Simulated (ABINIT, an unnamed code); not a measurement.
BN (P6_3/mmc), treated twice.

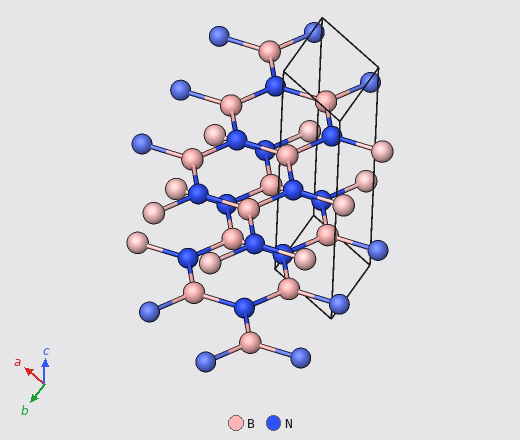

The structure (boron pink, nitrogen blue). 2×3×1 cells are drawn. Some periodic images of atoms are drawn too.

It takes space group P6_3/mmc (No. 194, hexagonal). The conventional cell has a = 2.504 Å, b = 2.504 Å, c = 6.661 Å, α = 90.00°, β = 90.00°, γ = 120.00°. Nearest to B lie 3 N at 1.45 Å. Nearest to N lie 3 B at 1.45 Å. Farther neighbours and most contacts between anions are not listed.

```yaml
crystal:
  lattice:
    - [2.50399, 0.00000, 0.00000]
    - [-1.25199, 2.16852, 0.00000]
    - [0.00000, 0.00000, 6.66120]
  atoms:
    - { symbol: B, position: [0.33333, 0.66667, 0.25000] }
    - { symbol: B, position: [0.66667, 0.33333, 0.75000] }
    - { symbol: N, position: [0.33333, 0.66667, 0.75000] }
    - { symbol: N, position: [0.66667, 0.33333, 0.25000] }
```

The cell and positions come from the Crystallography Open Database and are kept as given unless a step says otherwise.

The first (ABINIT, G0W0 on PBE, norm-conserving files, 6×6×4 mesh, 140 bands, screening to 212.2 eV, Godby-Needs plasmon pole) moved the gap on the mesh from 4.31 eV to 5.79 eV.

Q: What gap does the second give (ABINIT, G0W0 on PBE, norm-conserving files, 6×6×4 mesh, 140 bands, screening to 212.2 eV, von der Linden-Horsch plasmon pole)?

5.79 eV, that is +0.002 eV from the first. These two treatments agree here; that need not hold for other pole counts or grids.

In the G0W0 run levels were corrected at 3 k points alone, so a gap called «on the mesh» is the least over those, and an edge elsewhere would be missed.

The 6×6×4 mesh is coarse for this cell, which bears on the long-range parts of exchange and screening.

Wall times in the study that this comes from, which may hold more runs than are used here (ABINIT, PBE, BN, 4 atoms, cutoff 36 Ha), all on 8 MPI ranks of Intel Xeon Platinum 8375C at 2.90GHz (Ice Lake), shared host:

| run | k-mesh | bands | screening cutoff | frequencies | runs | wall time |
| --- | --- | --- | --- | --- | --- | --- |
| SCF | 9×9×4 | – | – | – | 1 | 18 s |
| states at fixed density | 6×6×4 | 340 | – | – | 1 | 69 s |
| screening | 6×6×4 | 140 | 7.8 Ha | plasmon pole | 1 | 2.7 min |
| G0W0 self-energy | 6×6×4 | 140 | 7.8 Ha | plasmon pole | 2 | 19 to 36 s each |

Each time is that of one step. Some steps read the files of earlier runs, which need not all be listed here.

[Paths, hosts, dates, memory and timing lines, banners, echoed tables and standing remarks are left out of the program output.]

[Logs are printed without paths, hosts, clocks, repeated set-up lines and the standing remarks that a program may print on its own settings, such as how far it seeks lower states.]

[Runs of the session that timed out or met a known fault of the program may be left out.]

[Hosts, paths, dates, database ids (printed as entryN), source tags and the programs' standing remarks are cut or masked in the printed files.]

[G0W0 gaps are taken among the corrected bands and points alone; a level outside them can change the order at an edge.]

[Where the unnamed code stands beside ABINIT at settings called matched, ABINIT's density can come from a denser mesh and the files from another edition; pairs whose starting gaps differed by over 0.03 eV were left out, so agreement reads better than it is.]
